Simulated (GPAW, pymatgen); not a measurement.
# Lattice constants of Pt: measured and computed

Pt in the cubic space group Fm3̄m, with a = 3.922 Å, as measured (doi:10.1021/ic302809v). The cell and the atoms were relaxed at zero pressure with three functionals in GPAW.

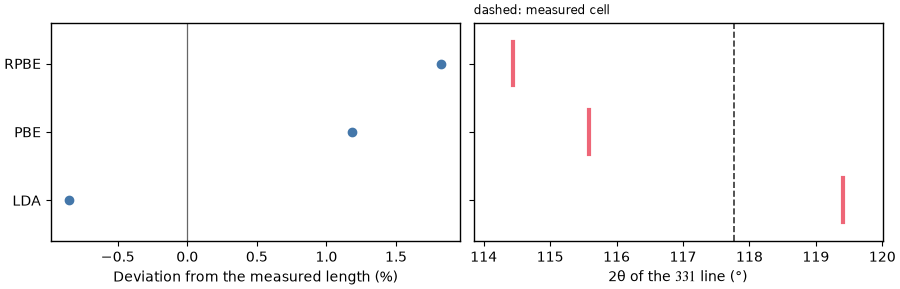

The volume deviates by −2.5 % with LDA, the smallest cell, to +5.6 % with RPBE, the largest. In a powder pattern that matters: with Cu Kα₁ radiation (1.5406 Å) the (331) line stands at 117.77° for the measured cell and between 114.45° and 119.41° for the computed ones, a smaller cell giving the larger angle. The computed cells leave out thermal expansion and zero-point motion, which usually make a real cell slightly larger; the temperature of the measurement isn't recorded.

```
functional  a (Å)  volume (%)
  measured  3.922            
       LDA  3.889        −2.5
       PBE  3.968        +3.6
      RPBE  3.993        +5.6
```

What the underlying runs cost (Pt), on shared hosts:

| program | run | level | atoms | k-mesh | cutoff | hardware | wall time |
| --- | --- | --- | --- | --- | --- | --- | --- |
| pymatgen | X-ray powder pattern | – | – | – | – | 4 threads of Arm Neoverse V1 | 1.8 s |
| GPAW | relaxation | LDA | 1 | 14×14×14 | 700 eV | 4 MPI ranks of Arm Neoverse N1 | 27 s |
| GPAW | relaxation | PBE | 1 | 14×14×14 | 700 eV | 4 MPI ranks of Arm Neoverse N1 | 29 s |
| GPAW | relaxation | RPBE | 1 | 14×14×14 | 700 eV | 4 MPI ranks of Arm Neoverse N1 | 30 s |
